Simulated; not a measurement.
# AgO (F-43m): relaxing the cell for a phonon run

Aim: bring AgO (F-43m) to small forces and stress, as phonons need.

Main program and level: unnamed code; DFT PBE, scalar-relativistic, plane waves, norm-conserving pseudopotentials.

## Step 1: The starting structure

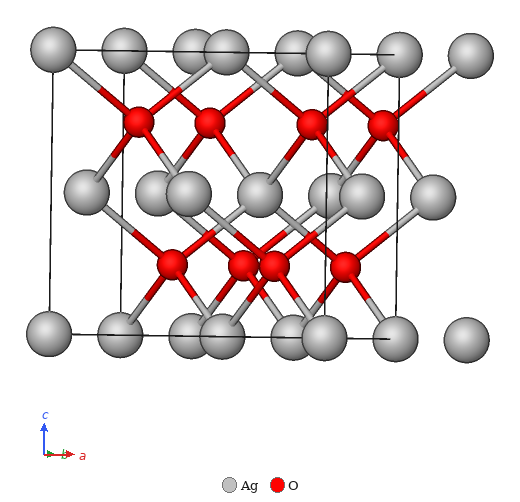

The cell as given, slightly off an axis (silver light grey, oxygen red). 1×2×1 cells are drawn. This picture shows the conventional cell, with its axes. Bonds to atoms that aren't drawn are left out. Some periodic images of atoms are drawn too.

## Step 2: Probe on a coarse mesh

A quick single point on a coarse mesh tells whether the cell has a gap and how far it is from rest, which sets the k mesh and smearing that follow.

Contents of input.yaml:

```yaml
crystal:
  lattice:
    - [0.0, 2.408, 2.408]
    - [2.408, 0.0, 2.408]
    - [2.408, 2.408, 0.0]
  atoms:
    - { symbol: Ag, position: [0.0, 0.0, 0.0] }
    - { symbol: O, position: [0.25, 0.25, 0.25] }
kpoints:
  mp_grid: { grid: [6, 6, 6] }
hamiltonian:
  xc: pbe
  pseudopotentials: { kind: nc }
scf:
  occupations: { method: gaussian, width: 0.1 }
output:
  forces: true
  stress: true
  eigenvalues: true
```

Run with:

```console
$ dft run input.yaml --threads 4 --pin off --max-ram 7168MiB --backend cpu --events-out ev --progress --plain --runs-dir out
```

Numbers of over 12 decimals in the logs are rounded to 6 here.

Output:

```text
Engine: dft, aarch64-unknown-linux-gnu
Pseudopotentials: kind: nc
Pseudopotential: Ag, nc, valence charge 19, recommended cutoff 960 eV (normal), Ag.nc.paw
Pseudopotential: O, nc, valence charge 6, recommended cutoff 1240 eV (normal), O.nc.paw
Functional definition: PBE
  parameter kappa = 0.804
  parameter beta = 0.066725
  exchange = pbe_x(kappa = kappa, mu = beta*pi^2/3)
  correlation = pbe_c(beta = beta)
[...]
--- Band table (eV; the first three rows and the last of 16) ---
  k-point 0: bands = [... 9 lower, 8.0525, 11.6123, 12.2266, 12.2266, 12.2266, 25.5226, 25.5226, 25.5226]
  k-point 1: bands = [... 9 lower, 8.0268, 11.1019, 12.0499, 12.0499, 13.0072, 23.1333, 25.7122, 25.7122]
  k-point 2: bands = [... 9 lower, 8.1103, 9.5667, 11.5870, 11.5870, 15.1042, 20.1431, 25.6275, 25.6275]
  k-point 15: bands = [... 9 lower, 8.3141, 8.8695, 9.3243, 10.5475, 18.5530, 20.5560, 21.8346, 23.0731]
[key lines of the parts left out:]
SCF converged after 7 iterations
Free energy (F): -4676.120651 eV
Fermi energy:    11.336243 eV
P = ⅓ Tr σ = 17.9903 GPa (179.903 kbar)
```

Wall time 0.83 s (4 threads of Arm Neoverse V2, shared host); peak memory 0.31 GiB; 2.8 s of CPU time.

This step gave:

```yaml
pressure: 17.99 GPa
volume_per_atom: 13.96 Å³
gap_on_the_k_mesh: 0 eV
```

The coarse mesh shows no gap and a pressure of 18.0 GPa.

## Step 3: Coarse relaxation

A rough relaxation comes first, because large forces or stress need no tight tolerances yet.

Changes to input.yaml since step 2:

```diff
@@ -9,3 +9,3 @@
 kpoints:
-  mp_grid: { grid: [6, 6, 6] }
+  mp_grid: { grid: [8, 8, 8] }
 hamiltonian:
@@ -19 +19,6 @@
   eigenvalues: true
+relax:
+  adjacent_minimum: "off"
+  f_tol: 0.05
+  max_steps: 80
+  cell: { stress_tol: 0.5 }
```

Output:

```text
[...]
Crystal: 2 atoms, lattice volume = 27.925 Å³
Basis set: ecut = 1240 eV, 2733 PW (Γ), exchange–correlation on 80×80×80 points (8 copies of the dense FFT grid, shifted against one another)
Bands: 17, of which v1, the nominal top of the filled ones, is band 13 counted from 1 (12 counted from 0)
Symmetry: 24 space group operations
[...]
--- Relaxed structure (4 steps of the walk, 4 accepted, 1 SCFs on fresh bases) ---
  F+E_penalty+E_count = -4676.34055724 eV   max|allowed force component| = 2.937e-16 eV/Å   (the final SCF, on the basis selected at the relaxed cell)
  cell:  # Å, volume = 31.9919 Å³
    - [0, 2.519630, 2.519630]
    - [2.519630, 0, 2.519630]
    - [2.519630, 2.519630, 0]
  atoms:
    - { symbol: Ag, position: [0, 0, 0] }
    - { symbol: O, position: [0.25, 0.25, 0.25] }
[key lines of the parts left out:]
SCF converged after 4 iterations
Free energy (F): -4676.340557 eV
Fermi energy:    8.842906 eV
P = ⅓ Tr σ = 0.3953 GPa (3.953 kbar)
```

Run time: 7.6 s. Hardware: 4 threads; peak memory 0.42 GiB; 29 s of CPU time.

The steps of the relaxation:

```csv
step,energy less that of the first step (eV),largest force component (eV/Å),pressure (GPa),volume (Å³)
1,0.0000,0.0000,17.97,27.93
2,-0.1869,0.0000,3.81,30.85
3,-0.1992,0.0000,0.75,31.75
4,-0.1997,0.0000,-0.01,31.99
5*,-0.2046,0.0000,0.40,31.99
```

Relaxation steps marked * repeat the geometry before them on a plane-wave basis chosen anew for their cell, so energy and pressure can jump there.

The run keeps the 24 symmetry operations that it works with, so distortions that break them were not tested.

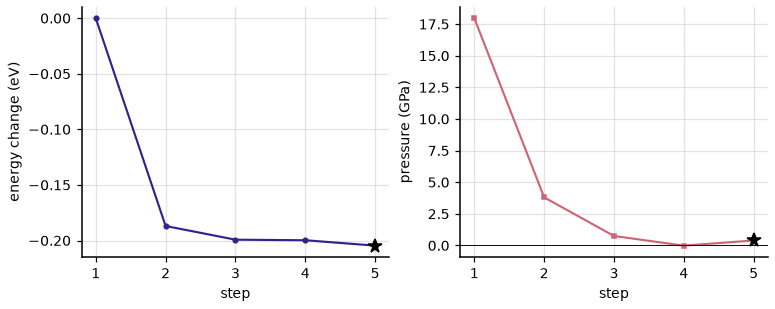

Energy and pressure along the relaxation. Stars mark steps on a basis chosen anew.

```csv
"conventional cell, symmetrised",before,after,change
a (Å),4.816,5.039,+4.6 %
b (Å),4.816,5.039,+4.6 %
c (Å),4.816,5.039,+4.6 %
volume (Å³/atom),13.96,16.00,+14.6 %
```

The relaxed structure:

```
Ag O
1.0
     0.00000    2.51963    2.51963
     2.51963    0.00000    2.51963
     2.51963    2.51963    0.00000
Ag O
1 1
Cartesian
  0.0000 0.0000 0.0000
  1.2598 1.2598 1.2598
```

This step gave:

```
pressure        : 0.3953 GPa
volume per atom : 16.00 Å³
```

In this step the volume went from 13.96 to 16.00 Å³/atom.

## Step 4: Bringing the structure to rest

The cell and atoms are relaxed, since residual forces and stress would shift the frequencies.

input.yaml, the sections that differ from step 3:

```yaml
crystal:
  lattice:
    - [0.0, 2.5196295309, 2.5196295309]
    - [2.5196295309, 0.0, 2.5196295309]
    - [2.5196295309, 2.5196295309, 0.0]
  atoms:
    - { symbol: Ag, position: [0.0, 0.0, 0.0] }
    - { symbol: O, position: [0.25, 0.25, 0.25] }
kpoints:
  mp_grid: { grid: [14, 14, 14] }
relax:
  adjacent_minimum: "off"
  f_tol: 0.005
  max_steps: 80
  cell: { stress_tol: 0.05 }
# hamiltonian, scf, output: as in step 3
```

Output:

```text
[...]
Crystal: 2 atoms, lattice volume = 31.992 Å³
Basis set: ecut = 1240 eV, 3143 PW (Γ), exchange–correlation on 90×90×90 points (8 copies of the dense FFT grid, shifted against one another)
Bands: 17, of which v1, the nominal top of the filled ones, is band 13 counted from 1 (12 counted from 0)
[... 1 set-up line as in the run before ...]
[...]
k-points: 104 of 2744 (time reversal used)
[...]
SCF iter   1: F=—  HF=-4676.558335 eV  |F-HF|=—  |Δ(HF+E_count)|=         —  Δρ=7.16e-2  dr2=1.14e0  ethr=3.10e-3  ⟨swp⟩=6.0  Hψ=8878  notcnv=0
[...]
SCF iter   7: F=-4676.339124 eV  HF=-4676.339124 eV  |F-HF|=3.46e-8  |Δ(HF+E_count)|=   2.97e-7  Δρ=1.42e-5  dr2=4.25e-8  ethr=4.00e-10  ⟨swp⟩=6.7  Hψ=8609  notcnv=0
SCF 1 converged in 7 iterations: F = -4676.339124 eV  dr2 = 4.25e-8
relax step   1: F+E_penalty+E_count = -4676.33912401 eV  Δ(F+E_penalty+E_count) = +0.000e0 eV  max|allowed force component| = 5.135e-16 eV/Å  Δτ_max = 0.0000 Å  P = +0.439 GPa  Ω = 31.992 Å³  (7 SCF iters, dr2 threshold 1.00e-7 eV, accepted)
Crystal: 2 atoms, lattice volume = 32.112 Å³
[...]
SCF iter   4: F=-4676.339298 eV  HF=-4676.339298 eV  |F-HF|=6.37e-10  |Δ(HF+E_count)|=   3.40e-7  Δρ=5.81e-6  dr2=4.86e-9  ethr=8.00e-10  ⟨swp⟩=4.0  Hψ=7355  notcnv=0
SCF 2 converged in 4 iterations: F = -4676.339298 eV  dr2 = 4.86e-9
relax step   2: F+E_penalty+E_count = -4676.33929845 eV  Δ(F+E_penalty+E_count) = -1.744e-4 eV  max|allowed force component| = 2.429e-16 eV/Å  Δτ_max = 0.0000 Å  P = +0.096 GPa  Ω = 32.112 Å³  energy of the carried Pulay correction = -2.454e-5 eV  (4 SCF iters, dr2 threshold 2.00e-7 eV, accepted)
Crystal: 2 atoms, lattice volume = 32.145 Å³
[...]
SCF iter   4: F=-4676.339302 eV  HF=-4676.339302 eV  |F-HF|=5.46e-11  |Δ(HF+E_count)|=   2.75e-8  Δρ=1.56e-6  dr2=2.95e-10  ethr=9.19e-11  ⟨swp⟩=4.0  Hψ=7342  notcnv=0
SCF 3 converged in 4 iterations: F = -4676.339302 eV  dr2 = 2.95e-10
relax step   3: F+E_penalty+E_count = -4676.33930174 eV  Δ(F+E_penalty+E_count) = -3.294e-6 eV  max|allowed force component| = 2.035e-16 eV/Å  Δτ_max = 0.0000 Å  P = +0.001 GPa  Ω = 32.145 Å³  energy of the carried Pulay correction = -3.141e-5 eV  (4 SCF iters, dr2 threshold 2.30e-8 eV, accepted)
[...]
SCF iter   1: F=—  HF=-4676.339222 eV  |F-HF|=—  |Δ(HF+E_count)|=         —  Δρ=9.07e-6  dr2=1.95e-9  ethr=1.40e-7  ⟨swp⟩=3.0  Hψ=14282  notcnv=0
eigensolver tolerance schedule: the retry pair's looser diagonalisation over-reported the residual by 17901.85 of it (diagonalisation noise at 4.20 of the residual, at the tolerance the schedule requests for it); recorded, not acted on — ethr = c·dr2/N_el stays at c = 1.0e-1
[...]
SCF iter   2: F=—  HF=-4676.339337 eV  |F-HF|=—  |Δ(HF+E_count)|=   1.15e-4  Δρ=1.13e-6  dr2=1.39e-10  ethr=7.81e-12  ⟨swp⟩=3.9  Hψ=4219  notcnv=0
SCF iter   3: F=-4676.339337 eV  HF=-4676.339337 eV  |F-HF|=4.55e-12  |Δ(HF+E_count)|=  5.91e-11  Δρ=2.33e-7  dr2=1.27e-11  ethr=1.00e-12  ⟨swp⟩=8.0  Hψ=10078  notcnv=0
SCF 4 converged in 3 iterations: F = -4676.339337 eV  dr2 = 1.27e-11
relax step   4: F+E_penalty+E_count = -4676.33933695 eV  Δ(F+E_penalty+E_count) = -3.520e-5 eV  max|allowed force component| = 2.544e-16 eV/Å  Δτ_max = 0.0000 Å  P = +0.006 GPa  Ω = 32.145 Å³  stress off target by 5.78e-3 GPa  SCF on the basis re-selected at this cell (its energy is not comparable with the rows above)  (3 SCF iters)
[...]
SCF converged after 3 iterations
Free energy (F): -4676.339337 eV
[...]
Internal energy: -4676.326310 eV  (E = F + TS)
E sigma→0 (E₀):  -4676.332823 eV
Entropy (-TS):   -0.013027 eV (-6.514 meV/atom)
Fermi energy:    8.758713 eV
[...]
--- Stress (GPa, compression-positive) ---
        0.005780       0.000000       0.000000
        0.000000       0.005780      -0.000000
        0.000000      -0.000000       0.005780
  P = ⅓ Tr σ = 0.0058 GPa (0.058 kbar)
--- Band table (eV; the first three rows and the last of 104) ---
  k-point 0: bands = [... 9 lower, 5.9342, 9.2419, 9.5054, 9.5054, 9.5054, 22.2644, 22.2644, 22.2644]
  k-point 1: bands = [... 9 lower, 5.9289, 9.0331, 9.4771, 9.4771, 9.7678, 21.7130, 22.2978, 22.2978]
  k-point 2: bands = [... 9 lower, 5.9190, 8.6632, 9.3940, 9.3940, 10.2841, 20.5227, 22.3686, 22.3686]
  k-point 103: bands = [... 9 lower, 6.4338, 6.5886, 6.8226, 8.1512, 16.1430, 17.0277, 18.7431, 19.2401]
--- Relaxed structure (3 steps of the walk, 3 accepted, 1 SCFs on fresh bases) ---
[...]
cell:  # Å, volume = 32.1450 Å³
    - [0.0, 2.523643, 2.523643]
    - [2.523643, 0, 2.523643]
    - [2.523643, 2.523643, 0]
  atoms:
    - { symbol: Ag, position: [0, 0, 0] }
    - { symbol: O, position: [0.25, 0.25, 0.25] }
```

Elapsed: 19 s, on 4 threads; peak memory 0.58 GiB; 72 s of CPU time.

Relaxation path:

```csv
step,energy less that of the first step (eV),largest force component (eV/Å),pressure (GPa),volume (Å³)
1,0.0000,0.0000,0.44,31.99
2,-0.0002,0.0000,0.10,32.11
3,-0.0002,0.0000,0.00,32.15
4*,-0.0002,0.0000,0.01,32.15
```

Relaxation steps marked * repeat the geometry before them on a plane-wave basis chosen anew for their cell, so energy and pressure can jump there.

The run keeps the 24 symmetry operations that it works with, so distortions that break them were not tested.

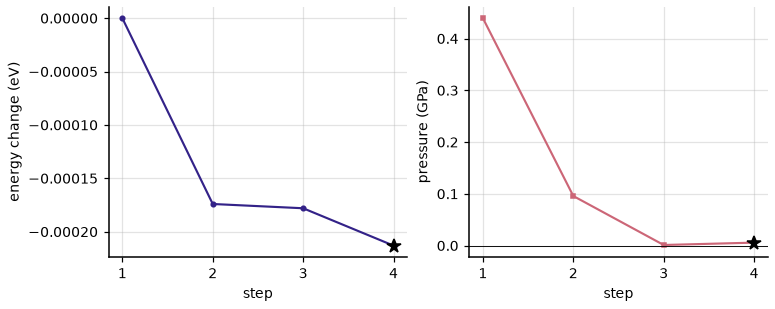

Energy and pressure along the relaxation. Stars mark steps on a basis chosen anew.

```csv
"conventional cell, symmetrised",before,after,change
a (Å),5.039,5.047,+0.2 %
b (Å),5.039,5.047,+0.2 %
c (Å),5.039,5.047,+0.2 %
volume (Å³/atom),16.00,16.07,+0.5 %
```

The relaxed structure:

```cif
data_structure
_symmetry_space_group_name_H-M 'P 1'
_symmetry_Int_Tables_number 1
_cell_length_a 3.5690
_cell_length_b 3.5690
_cell_length_c 3.5690
_cell_angle_alpha 60.000
_cell_angle_beta 60.000
_cell_angle_gamma 60.000
_cell_volume 32.15
loop_
_atom_site_label
_atom_site_type_symbol
_atom_site_fract_x
_atom_site_fract_y
_atom_site_fract_z
_atom_site_occupancy
Ag1 Ag 0.00000 0.00000 0.00000 1
O2 O 0.25000 0.25000 0.25000 1
```

This step gave:

```yaml
pressure: 0.005780 GPa
volume_per_atom: 16.07 Å³
```

In this step the volume went from 16.00 to 16.07 Å³/atom.

## Step 5: Tight relaxation

Phonons need a cell at rest on their own settings, so the relaxation is repeated with tight tolerances on forces and stress on the k mesh and occupations of the first response run.

input.yaml, the sections that differ from step 4:

```yaml
crystal:
  lattice:
    - [0.0, 2.5236432167, 2.5236432167]
    - [2.5236432167, 0.0, 2.5236432167]
    - [2.5236432167, 2.5236432167, 0.0]
  atoms:
    - { symbol: Ag, position: [0.0, 0.0, 0.0] }
    - { symbol: O, position: [0.25, 0.25, 0.25] }
kpoints:
  mp_grid: { grid: [16, 16, 16] }
scf:
  occupations: { method: methfessel_paxton, width: 0.15 }
relax:
  adjacent_minimum: "off"
  f_tol: 0.001
  max_steps: 60
  cell: { stress_tol: 0.01 }
# hamiltonian, output: as in step 4
```

Output:

```text
[...]
Crystal: 2 atoms, lattice volume = 32.145 Å³
Basis set: ecut = 1240 eV, 3143 PW (Γ), exchange–correlation on 90×90×90 points (8 copies of the dense FFT grid, shifted against one another)
Bands: 17, of which v1, the nominal top of the filled ones, is band 13 counted from 1 (12 counted from 0)
[... 1 set-up line as in the run before ...]
[...]
k-point 144: bands = [... 9 lower, 6.5719, 6.5816, 6.6824, 8.1709, 16.2639, 17.0316, 18.7086, 19.0902]
--- Relaxed structure (2 steps of the walk, 2 accepted, 1 SCFs on fresh bases) ---
[...]
cell:  # Å, volume = 32.1388 Å³
    - [0, 2.523479, 2.523479]
    - [2.523479, 0, 2.523479]
    - [2.523479, 2.523479, 0]
  atoms:
    - { symbol: Ag, position: [0, 0, 0] }
    - { symbol: O, position: [0.25, 0.25, 0.25] }
[key lines of the parts left out:]
SCF converged after 7 iterations
Free energy (F): -4676.332795 eV
Fermi energy:    8.756268 eV
P = ⅓ Tr σ = -0.0061 GPa (-0.061 kbar)
```

It took 21 s on 4 threads; peak memory 0.65 GiB; 84 s of CPU time.

Little changed from the start: no atom moved by 0.005 Å and no cell edge by 0.1 %.

This step gave:

| Item | Value |
| --- | --- |
| pressure | -0.006123 GPa |

The forces vanish by symmetry and the pressure is -0.006 GPa, within the tolerances set. The cell now holds 16.07 Å³/atom.

## Step 6: Results

| Property | Result |
| --- | --- |
| space group after relaxation (within 0.01 Å) | F-43m |
| lattice constant a | 5.047 Å |
| lattice constant b | 5.047 Å |
| lattice constant c | 5.047 Å |
| volume per atom | 16.1 Å³ |

The forces vanish by symmetry and the pressure is -0.006 GPa, within the tolerances set. The cell now holds 16.07 Å³/atom. The relaxation keeps the symmetry of its start, so it says nothing on stability against lower symmetry. The runs are without spin polarisation, although the cell has an odd electron count.

[Logs are printed without paths, hosts, clocks, repeated set-up lines and the standing remarks that a program may print on its own settings, such as how far it seeks lower states.]

[Hosts, paths, dates, database ids (printed as entryN), source tags and the programs' standing remarks are cut or masked in the printed files.]
